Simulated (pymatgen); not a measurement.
# MnGa₆ seen with X-rays and with neutrons

MnGa₆ (space group Cmcm, No. 63), with a = 7.603 Å, b = 6.560 Å and c = 8.911 Å (computed by DFT). Both patterns were computed from this one structure by kinematic theory, for Cu Kα₁ radiation (1.5406 Å) and neutrons of 1.622 Å (nuclear scattering alone). The axis Q = 4π sin θ/λ doesn’t depend on the wavelength, so lines of the same planes stand at the same place.

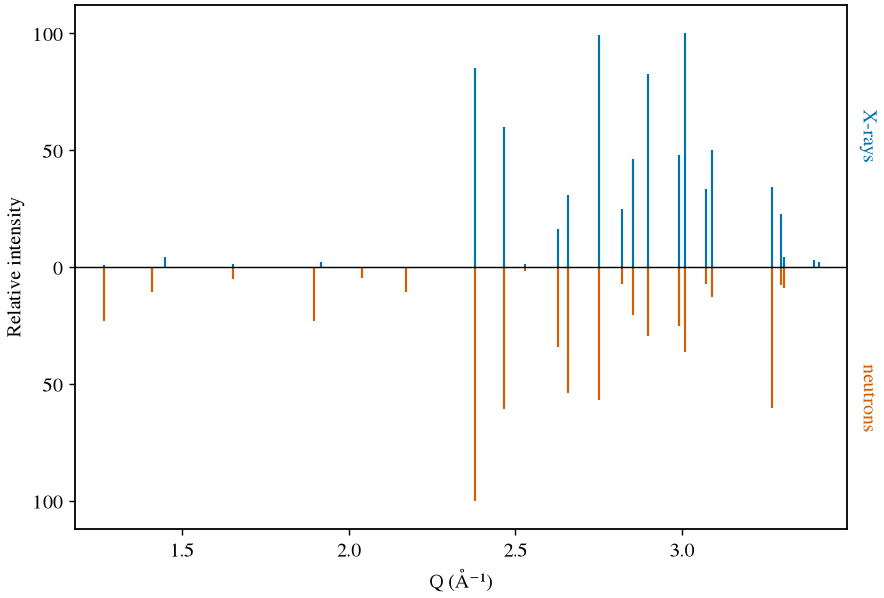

In the range that both cover, (312) (d = 2.088 Å) is the strongest line with X-rays and (022) (d = 2.641 Å) with neutrons. (204) goes from 34 % with X-rays to 60 % with neutrons. (312) goes from 100 % with X-rays to 36 % with neutrons. X-rays scatter from electrons, so Ga with 31 of them outweighs Mn with 25, and the atoms' scattering falls off towards high Q. Neutrons scatter from nuclei, without such a fall-off, and with scattering lengths that have nothing to do with the number of electrons: 7.3 fm for Ga and −3.7 fm for Mn. The negative sign of Mn means a phase opposite to that of the other nuclei. The X-ray pattern was computed with the atoms at rest, the neutron pattern with B factors of 1.0 to 1.1 Å². Both patterns are scaled to their strongest line in the range shown; lines under about 1 % are missing. Whether MnGa₆ takes this structure at room conditions isn't tested here.

Measured cost of the runs behind these results (pymatgen, MnGa6), all on 1 thread of Arm Neoverse N1, shared host:

| run | wall time |
| --- | --- |
| X-ray powder pattern | 2 s |
| neutron powder pattern | 2.1 s |
